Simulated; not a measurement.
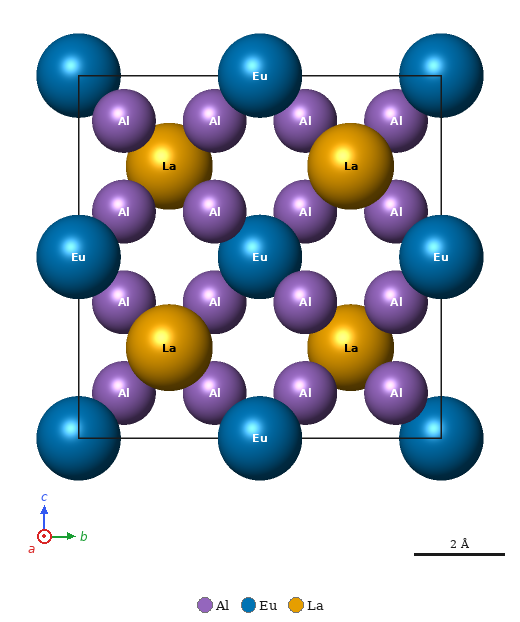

Figure 1. The structure as given in the input (spheres-only view of the cell 4 times as large as that of the calculation, set on its symmetry axes, along the a axis). An atom can appear more than once, as a periodic image.

# Single-point calculation, with input and output: LaEuAl$_{4}$

LaEuAl$_{4}$ (6 atoms in the cell), computed with DFT PBEsol, scalar-relativistic, plane waves, PAW, spin-polarised.

The structure derives from a Materials Project entry. Figures and captions count atoms from 1; the log counts them from 0 in places.

### Output
```
Eu: projections on atomic orbitals take those of the free atom [Kr 4d10] 4f7 5s2 5p6 5d0 6s2, of charge +0.00 (hamiltonian.pseudopotentials.projection_atoms); the dataset's partial waves leave at most 1.0e-3 of an orbital's norm unspanned inside its sphere
La: projections on atomic orbitals take those of the free atom [Kr 4d10] 4f0 5s2 5p6 5d1 6s2, of charge +0.00 (hamiltonian.pseudopotentials.projection_atoms); the dataset's partial waves leave at most 1.9e-5 of an orbital's norm unspanned inside its sphere
Engine: dft, x86_64-unknown-linux-gnu
Pseudopotentials: kind: paw
Pseudopotential: Al, paw, valence charge 3, recommended cutoff 420 eV (normal), Al.paw
Pseudopotential: Eu, paw, valence charge 17, recommended cutoff 420 eV (normal), Eu.paw
Pseudopotential: La, paw, valence charge 11, recommended cutoff 420 eV (normal), La.paw
Functional definition: PBEsol
  exchange = pbesol_x
  correlation = pbesol_c
Crystal: 6 atoms, lattice volume = 133.435 Å³
Basis set: ecut = 420 eV, 2637 PW (Γ), exchange–correlation on 80×80×80 points (8 copies of the dense FFT grid, shifted against one another)
Bands: 30, of which v1, the nominal top of the filled ones, is band 20 counted from 1 (19 counted from 0)
Symmetry: 24 space group operations
Space group: F-43m (ITA 216), of the structure as read, at distance tolerance 5.1e-5 Å
Magnetic group: BNS 216.74 (UNI 1576), of the structure as read, at distance tolerance 5.1e-5 Å
k-points: 8 of 64 (time reversal used)
Non-local potential: Al, projectors of the file, l = 0: 2, l = 1: 2, l = 2: 1
Non-local potential: Eu, projectors of the file, l = 0: 3, l = 1: 2, l = 2: 2, l = 3: 3
Non-local potential: La, projectors of the file, l = 0: 3, l = 1: 2, l = 2: 2, l = 3: 3
PAW form: soft (Blöchl's): semilocal exchange-correlation on the pseudo side does not see the compensation charge
PAW frozen core: Al, regenerated for the run's functional, and the local potential with it (the file was generated under x = pbe(κ = 0.804, μ = 0.2195149727645171), c = pbe(β = 0.06672455060314922))
PAW frozen core: Eu, regenerated for the run's functional, and the local potential with it (the file was generated under x = pbe(κ = 0.804, μ = 0.2195149727645171), c = pbe(β = 0.06672455060314922))
PAW frozen core: La, regenerated for the run's functional, and the local potential with it (the file was generated under x = pbe(κ = 0.804, μ = 0.2195149727645171), c = pbe(β = 0.06672455060314922))
PAW one-centre angular grid: Al, 110 points (default); XC on 64 Gauss nodes
PAW one-centre angular grid: Eu, 590 points (default); XC on 64 Gauss nodes
PAW one-centre angular grid: La, 590 points (default); XC on 64 Gauss nodes
Initial density: superposition of atomic densities (chi_scale 0.1, normalization cell, long waves kept (reshape's long-wave potential 0.00 eV rms))
Starting moments: Σ|m| = 7 μB on 1 of 6 sites
Initial wavefunctions: pseudopotential atomic-orbital guess
Functional: x = pbesol(κ = 0.804, μ = 0.12345679012345678), c = pbesol(β = 0.046)
SCF iter   1: F=—  HF=-16924.782613 eV  |F-HF|=—  |Δ(HF+E_count)|=         —  Δρ=1.36e-1 (↑1.18e-1 ↓1.36e-1)  dr2=1.88e0  dr2_m=1.96e1  M=7.341 μB ∫|m|=7.404 μB  β_m=1.00  ethr=3.10e-3  ⟨swp⟩=7.0  Hψ=2396  notcnv=0
preconditioner: auto → Kerker (q_TF=auto, 2.232 Å⁻¹)  [metal: Δε(μ)=0.032 eV  Ē_g=7.913 eV  σ=0.100 eV  W_gap=0.17  n_scr=26 (ndim 8)  ℏωp=18.5 eV  f_vac=0.000  D(μ)=7.84/eV (n_scr^D=64)]
spin=Collinear: Kerker preconditioning applied to the charge; magnetization (m = ρ↑ − ρ↓) channel mixes plain (no charge-response kernel on spin).
SCF iter   2: F=—  HF=-16919.706970 eV  |F-HF|=—  |Δ(HF+E_count)|=    5.08e0  Δρ=5.15e-2 (↑5.15e-2 ↓1.94e-2)  dr2=1.61e0  dr2_m=1.43e0  M=7.464 μB ∫|m|=7.643 μB  β_m=1.00  ethr=3.10e-3  ⟨swp⟩=3.0  Hψ=1257  notcnv=0  defer=37
SCF iter   3: F=—  HF=-16921.229123 eV  |F-HF|=—  |Δ(HF+E_count)|=    1.52e0  Δρ=1.35e-2 (↑1.35e-2 ↓6.65e-3)  dr2=4.11e-1  dr2_m=4.28e-2  M=7.372 μB ∫|m|=7.489 μB  β_m=1.00  ethr=3.10e-3  ⟨swp⟩=3.2  Hψ=1093  notcnv=0  defer=39
SCF iter   4: F=—  HF=-16926.134576 eV  |F-HF|=—  |Δ(HF+E_count)|=    4.91e0  Δρ=2.90e-1 (↑2.90e-1 ↓1.40e-2)  dr2=1.20e2  dr2_m=2.59e1  M=4.104 μB ∫|m|=4.273 μB  β_m=0.30  ethr=1.03e-3  ⟨swp⟩=5.1  Hψ=1237  notcnv=0  defer=44
SCF iter   5: F=—  HF=-16925.165408 eV  |F-HF|=—  |Δ(HF+E_count)|=   9.69e-1  Δρ=4.43e-2 (↑4.43e-2 ↓3.33e-2)  dr2=2.09e-1  dr2_m=1.84e0  M=7.298 μB ∫|m|=7.407 μB  β_m=1.00  ethr=1.03e-3  ⟨swp⟩=4.1  Hψ=1133  notcnv=0  defer=38
SCF iter   6: F=—  HF=-16924.458191 eV  |F-HF|=—  |Δ(HF+E_count)|=   7.07e-1  Δρ=2.57e-2 (↑2.57e-2 ↓1.50e-3)  dr2=9.41e-1  dr2_m=2.04e-1  M=7.370 μB ∫|m|=7.523 μB  β_m=1.00  ethr=5.22e-4  ⟨swp⟩=2.8  Hψ=1067  notcnv=0  defer=42
SCF iter   7: F=—  HF=-16925.953186 eV  |F-HF|=—  |Δ(HF+E_count)|=    1.49e0  Δρ=1.77e-2 (↑1.77e-2 ↓3.60e-3)  dr2=5.97e-1  dr2_m=7.01e-2  M=7.336 μB ∫|m|=7.480 μB  β_m=0.30  ethr=5.22e-4  ⟨swp⟩=2.9  Hψ=954  notcnv=0  defer=42
Mixer restart at iter 7: flushing history
spin-set hold released at iteration 7 (site moments contracting): the magnetisation degrees of freedom join the quasi-Newton model from the next iteration; the mixer history was flushed
SCF iter   8: F=—  HF=-16926.418056 eV  |F-HF|=—  |Δ(HF+E_count)|=   4.65e-1  Δρ=1.95e-2 (↑1.95e-2 ↓2.91e-3)  dr2=3.75e-1  dr2_m=1.51e-1  M=7.188 μB ∫|m|=7.255 μB  β_m=0.31  ethr=5.22e-4  ⟨swp⟩=3.8  Hψ=938  notcnv=0  defer=42
SCF iter   9: F=—  HF=-16926.691189 eV  |F-HF|=—  |Δ(HF+E_count)|=   2.73e-1  Δρ=1.84e-2 (↑1.84e-2 ↓3.07e-3)  dr2=6.01e-1  dr2_m=7.81e-2  M=7.340 μB ∫|m|=7.477 μB  β_m=0.15  ethr=5.22e-4  ⟨swp⟩=2.8  Hψ=938  notcnv=0  defer=40
SCF iter  10: F=—  HF=-16926.746408 eV  |F-HF|=—  |Δ(HF+E_count)|=   5.52e-2  Δρ=2.47e-3 (↑2.47e-3 ↓2.21e-3)  dr2=2.79e-2  dr2_m=1.29e-3  M=7.297 μB ∫|m|=7.396 μB  β_m=0.29  ethr=5.22e-4  ⟨swp⟩=2.9  Hψ=832  notcnv=0  defer=40
SCF iter  11: F=—  HF=-16926.840326 eV  |F-HF|=—  |Δ(HF+E_count)|=   9.39e-2  Δρ=4.75e-3 (↑4.75e-3 ↓1.16e-3)  dr2=1.67e-2  dr2_m=1.06e-2  M=7.276 μB ∫|m|=7.357 μB  β_m=0.64  ethr=6.97e-5  ⟨swp⟩=2.8  Hψ=975  notcnv=0  defer=33
SCF iter  12: F=—  HF=-16926.840693 eV  |F-HF|=—  |Δ(HF+E_count)|=   3.67e-4  Δρ=2.54e-3 (↑2.54e-3 ↓4.34e-4)  dr2=5.87e-3  dr2_m=2.66e-3  M=7.286 μB ∫|m|=7.369 μB  β_m=0.82  ethr=4.18e-5  ⟨swp⟩=1.1  Hψ=450  notcnv=0  defer=33
SCF iter  13: F=—  HF=-16926.840595 eV  |F-HF|=—  |Δ(HF+E_count)|=   9.87e-5  Δρ=1.11e-3 (↑1.11e-3 ↓3.12e-5)  dr2=1.74e-3  dr2_m=3.78e-4  M=7.293 μB ∫|m|=7.378 μB  β_m=0.91  ethr=1.47e-5  ⟨swp⟩=1.0  Hψ=447  notcnv=0  defer=33
SCF iter  14: F=—  HF=-16926.840477 eV  |F-HF|=—  |Δ(HF+E_count)|=   1.17e-4  Δρ=3.26e-4 (↑3.26e-4 ↓1.20e-5)  dr2=1.62e-4  dr2_m=3.21e-5  M=7.296 μB ∫|m|=7.384 μB  β_m=0.61  ethr=4.36e-6  ⟨swp⟩=1.0  Hψ=447  notcnv=0  defer=33
SCF iter  15: F=—  HF=-16926.840466 eV  |F-HF|=—  |Δ(HF+E_count)|=   1.16e-5  Δρ=3.17e-5 (↑3.17e-5 ↓6.42e-6)  dr2=1.70e-6  dr2_m=3.79e-7  M=7.297 μB ∫|m|=7.386 μB  β_m=0.67  ethr=4.04e-7  ⟨swp⟩=1.2  Hψ=451  notcnv=0  defer=33
SCF iter  16: F=—  HF=-16926.840480 eV  |F-HF|=—  |Δ(HF+E_count)|=   1.47e-5  Δρ=9.08e-6 (↑9.08e-6 ↓1.90e-6)  dr2=6.29e-8  dr2_m=3.26e-8  M=7.297 μB ∫|m|=7.386 μB  β_m=0.74  ethr=2.50e-10  ⟨swp⟩=14.1  Hψ=3131  notcnv=0
SCF iter  17: F=-16926.840480 eV  HF=-16926.840480 eV  |F-HF|=3.05e-8  |Δ(HF+E_count)|=   1.03e-9  Δρ=4.03e-6 (↑4.03e-6 ↓6.12e-7)  dr2=3.18e-8  dr2_m=5.57e-9  M=7.297 μB ∫|m|=7.386 μB  ethr=1.57e-10  ⟨swp⟩=3.4  Hψ=1611  notcnv=0
SCF 1 converged in 17 iterations: F = -16926.840480 eV  dr2 = 3.18e-8
  greatest PAW one-centre occupation: 1.000 electrons in one spin orbital (limit 2), on the Eu atom at site 4 (counted from 0), in its partial waves of l = 0
```

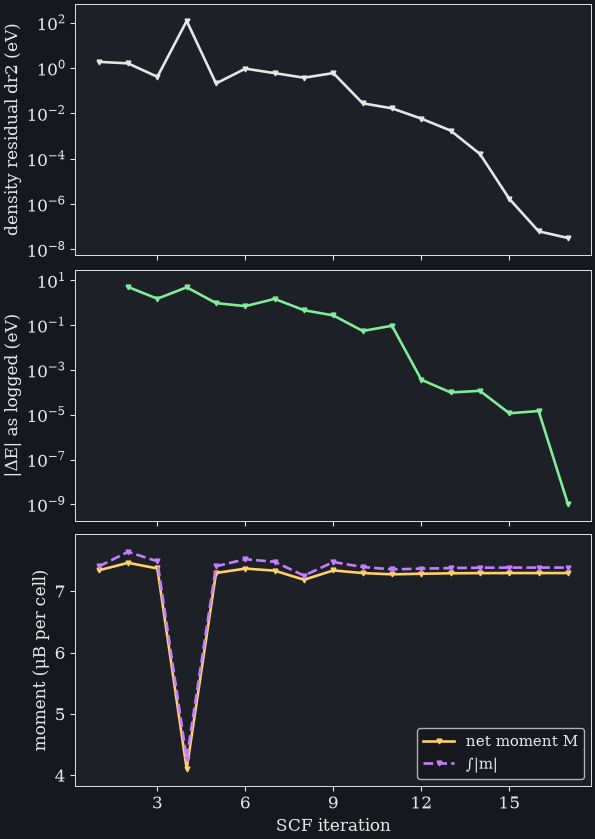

Figure 2. Convergence of the self-consistent field: density residual dr2, size of the energy change and magnetic moment against the SCF iteration. The residual falls unevenly and jumps up by a factor of two or more 2 times on the way down. The net moment starts and ends at 7.3 μB per cell, with excursions between 4.1 and 7.5 on the way.

```
SCF converged after 17 iterations
Magnetization: 7.2975 μB (23.6487 up, 16.3513 down)
Absolute magnetization: 7.3863 μB (∫|ρ↑−ρ↓|, with the PAW one-centre terms)
Spin contamination: 0.0496 ħ² per cell (⟨S²⟩ above its minimum at these occupations)
Per-site moments (μB) at R_I (Å): [(0.004863441689227146, 1.1828520253331931), (0.004863441689226562, 1.1828520253331931), (0.004863441689227237, 1.1828520253331931), (0.004863441689226991, 1.1828520253331931), (6.803114289353273, 1.387187448686897), (0.09982622053854, 1.3872215486954995)]
Free energy (F): -16926.840480 eV
Harris-Foulkes:  -16926.840480 eV  (|F-HF|=3.05e-8)
Internal energy: -16926.820046 eV  (E = F + TS)
E sigma→0 (E₀):  -16926.830263 eV
Entropy (-TS):   -0.020434 eV (-3.406 meV/atom)
Fermi energy:    9.696032 eV
--- Per-component energies (eV) ---
  E_band       = -25.473707
  E_kinetic    = 638.823722
  E_local      = -2761.884430  (includes V_loc(G=0)·N_el)
  E_nonlocal   = 604.155362
  E_hartree    = 1128.906470
  E_xc         = -473.647407
  E_vxc        = -468.541623  (∫ρ·V_xc dr)
  E_paw        = -13429.606690  (= ΣΔE_a)
  E_vpaw       = -295.828892  (= ΣTr[D̂ρ^β])
  E_aug_tail   = -0.000011  (compensation charges beyond the density's cutoff)
  E_ewald      = -2634.399959
  E_core_change = 0.832897  (= ΣΔE_core)
  E_smearing   = -0.020434  (= −TS)
  E_closure    = -0.000000  (closes the sum)
  Σ components = -16926.840480   (vs F -16926.840480, Δ=0.00e0)
--- Forces (eV/Å), atoms counted from 1 ---
  atom   1  Al     0.00257249    -0.00257249     0.00257249
  atom   2  Al     0.00257249     0.00257249    -0.00257249
  atom   3  Al    -0.00257249    -0.00257249    -0.00257249
  atom   4  Al    -0.00257249     0.00257249     0.00257249
  atom   5  Eu     0.00000000    -0.00000000    -0.00000000
  atom   6  La     0.00000000    -0.00000000     0.00000000
  max |Σ_I F_I| component: 7.36e-17 eV/Å
--- Stress (GPa, compression-positive) ---
       -2.431597      -0.000000      -0.000000
        0.000000      -2.431597       0.000000
       -0.000000       0.000000      -2.431597
  P = ⅓ Tr σ = -2.4316 GPa (-24.316 kbar)
--- Band table (eV; the first three rows and the last of 16) ---
  k-point 0 ↑: bands = ["-31.4864", "-22.8306", "-10.2881", "-10.2881", "-10.2881", "-6.6440", "-6.6440", "-6.6440", "1.0648", "6.2236", "6.7869", "6.7869", "6.7869", "7.4956", "7.4956", "7.6332", "7.6332", "7.6332", "9.2289", "9.2767", "9.2767", "9.2767", "9.3244", "9.3244", "9.3244", "10.6770", "11.7037", "11.7037", "11.7037", "11.7737"]
  k-point 1 ↑: bands = ["-31.4863", "-22.8309", "-10.2918", "-10.2917", "-10.2917", "-6.6642", "-6.6397", "-6.6397", "1.5368", "4.6553", "6.1673", "6.1673", "6.7846", "7.7755", "7.7755", "8.6966", "8.6966", "8.9124", "9.2705", "9.2789", "9.2870", "9.2870", "9.3540", "9.3540", "9.4213", "11.0416", "11.4956", "11.4956", "11.5422", "11.7094"]
  k-point 2 ↑: bands = ["-31.4861", "-22.8312", "-10.2961", "-10.2952", "-10.2952", "-6.6817", "-6.6354", "-6.6354", "2.3769", "3.3745", "5.8793", "5.8793", "6.7135", "8.0941", "8.0941", "9.1894", "9.2184", "9.2184", "9.2687", "9.2812", "9.2919", "9.2919", "9.6359", "9.7238", "9.7238", "11.2044", "11.2044", "11.3946", "11.6304", "11.6304"]
  k-point 7 ↓: bands = ["-28.4631", "-22.7850", "-8.1204", "-8.1128", "-8.0239", "-6.6167", "-6.5172", "-6.4989", "2.9946", "3.0550", "5.6466", "5.7606", "8.0549", "8.2441", "8.7385", "8.8492", "10.0851", "10.2606", "10.9601", "11.2595", "11.4292", "11.4804", "11.4901", "11.7103", "11.7672", "12.0241", "12.3719", "12.4061", "12.7750", "13.0527"]
--- Löwdin populations: 6 sites ---
  site symbol       q [e]    m [muB]
     0     Al      2.9795     0.0111
     1     Al      2.9795     0.0111
     2     Al      2.9795     0.0111
     3     Al      2.9795     0.0111
     4     Eu     17.1577     7.0743
     5     La     10.8039     0.1689
  spilling = 0.003007 (of n_electrons = 40.000000)
--- Occupation matrices: 1 shell (Löwdin-built; ε = 2.00e-2, provisional) ---
  Eu4 f_4F: site group Td (-43m)
  Eu4 f_4F up     Tr n = 6.7491  λ = 0.954 0.954 0.954 0.970 0.970 0.970 0.976  [7× z3 0.14 (T1 0.43) T1(0.43)]
  Eu4 f_4F dn     Tr n = 0.0328  λ = 0.003 0.005 0.005 0.005 0.005 0.005 0.005  [7× z3 0.14 (T1 0.43) T1(0.43)]
  Tr n, λ and their labels are of the run-group-symmetrised matrices; stabiliser: 24 of 48 elements of G0×{1,Θ} (closed), max defect 3.8e-15 at τ = 4.2e-3
```

### File populations.tsv
```
# site	symbol	l	j	q_up	q_dn
# orbitals = lowdin
# n_electrons = 40.000000
# spilling = 0.003007
# projection_atom_Eu: [Kr 4d10] 4f7 5s2 5p6 5d0 6s2
# projection_atom_La: [Kr 4d10] 4f0 5s2 5p6 5d1 6s2
0	Al	0_3S	-	0.435077	0.445632
0	Al	1_3P	-	1.060218	1.038602
1	Al	0_3S	-	0.435077	0.445632
1	Al	1_3P	-	1.060218	1.038602
2	Al	0_3S	-	0.435077	0.445632
2	Al	1_3P	-	1.060218	1.038602
3	Al	0_3S	-	0.435077	0.445632
3	Al	1_3P	-	1.060218	1.038602
4	Eu	0_5S	-	0.952649	0.958704
4	Eu	0_6S	-	0.227762	0.184471
4	Eu	1_5P	-	2.978818	2.965251
4	Eu	2_5D	-	1.207686	0.900452
4	Eu	3_4F	-	6.749099	0.032828
5	La	0_5S	-	0.932566	0.930619
5	La	0_6S	-	0.214328	0.204804
5	La	1_5P	-	2.948513	2.942915
5	La	2_5D	-	1.277170	1.158311
5	La	3_4F	-	0.113795	0.080863
```

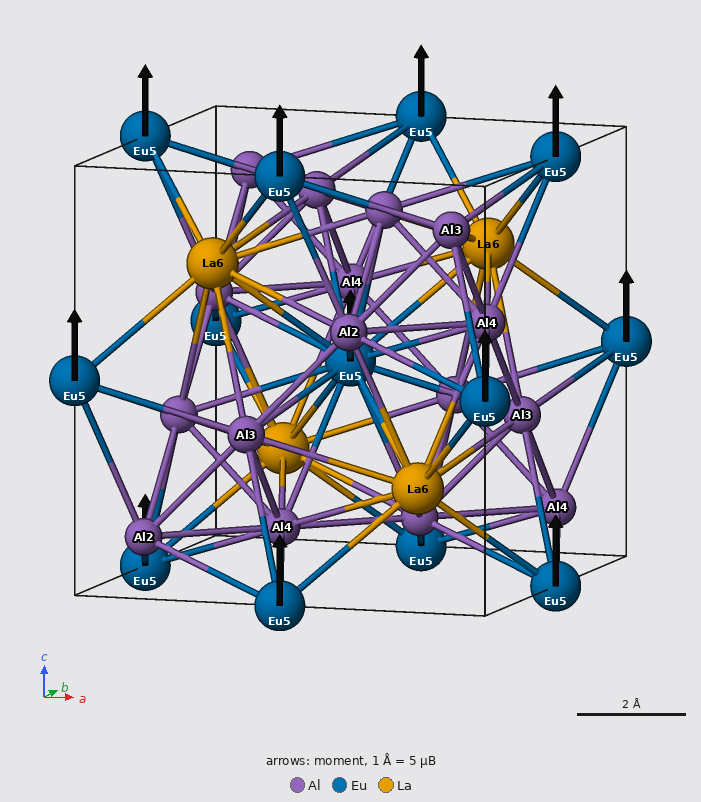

Figure 3. Magnetic moments of the sites as black arrows (ball-and-stick view of the cell 4 times as large as that of the calculation, set on its symmetry axes, seen slightly off an axis; atoms are numbered from 1 in the order of the input); small moments hardly show. The run is collinear, so the axis drawn is arbitrary. Site moments: Eu5 (6.80 μB); La6 (0.10 μB). They are counted near the atoms and needn't add up to the moment of the cell.

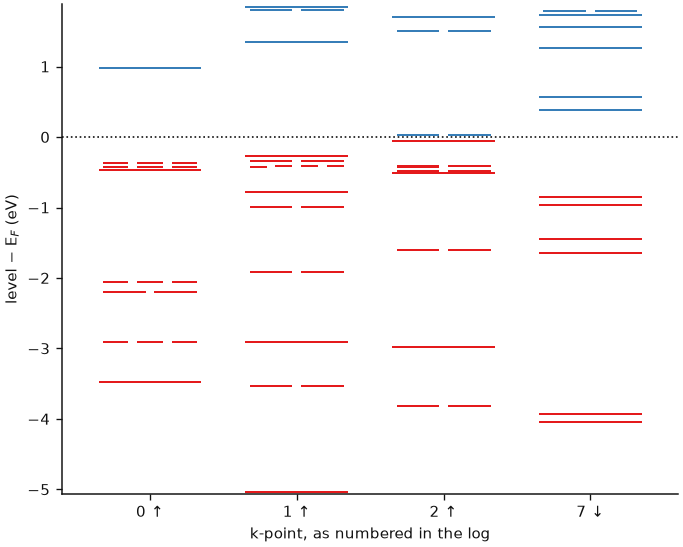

Figure 4. Kohn–Sham levels near the Fermi level (dotted) at the few k-points that the log prints; levels within 0.02 eV of each other stand side by side. The system is metallic on the full mesh.

This output came from the following input.

### Input file
```yaml
crystal:
  lattice:
    - [0.0, 4.05583411, 4.05583411]
    - [4.05583411, 0.0, 4.05583411]
    - [4.05583411, 4.05583411, 0.0]
  atoms:
    - { symbol: Al, position: [0.8749831, 0.3750507, 0.8749831] }
    - { symbol: Al, position: [0.8749831, 0.8749831, 0.3750507] }
    - { symbol: Al, position: [0.8749831, 0.8749831, 0.8749831] }
    - { symbol: Al, position: [0.3750507, 0.8749831, 0.8749831] }
    - { symbol: Eu, position: [0.5, 0.5, 0.5], spin: 7.0 }
    - { symbol: La, position: [0.25, 0.25, 0.25] }
basis:
  ecutwfc: 420
kpoints:
  mp_grid: { grid: [4, 4, 4] }
hamiltonian:
  xc: pbesol
scf:
  occupations: { method: gaussian, width: 0.1 }
  lower_state_search: "off"
output:
  forces: true
  stress: true
  eigenvalues: true
  populations: true
  hubbard: { sites: [{ species: Eu, l: f }] }
magnetization:
  spin_polarized: true
```

Run as:
```bash
dft run input.yaml --threads 8 --pin off --max-ram 14336MiB --backend cpu --events-out ev --progress --plain --runs-dir out
```

### Summary

| quantity | value |
| --- | --- |
| outcome | converged |
| space group (tolerance 0.01 Å) | F-43m (216) |
| electrons treated | 40 |
| free energy | −16926.8405 eV |
| Fermi energy | 9.696 eV |
| gap on the k-point mesh | none (metallic) |
| net moment of the cell | 7.30 μB |
| integrated absolute moment | 7.39 μB |
| pressure | −2.43 GPa |
| largest force (length of the vector) | 0.004 eV/Å |
| hardware | 8 threads of Intel Xeon @ 2.90GHz (Ice Lake), 32 GiB of memory available, shared host |
| wall time | 2 s (CPU time 12 s) |
| peak memory | 0.59 GiB |

The electronic state found may not be the lowest one.
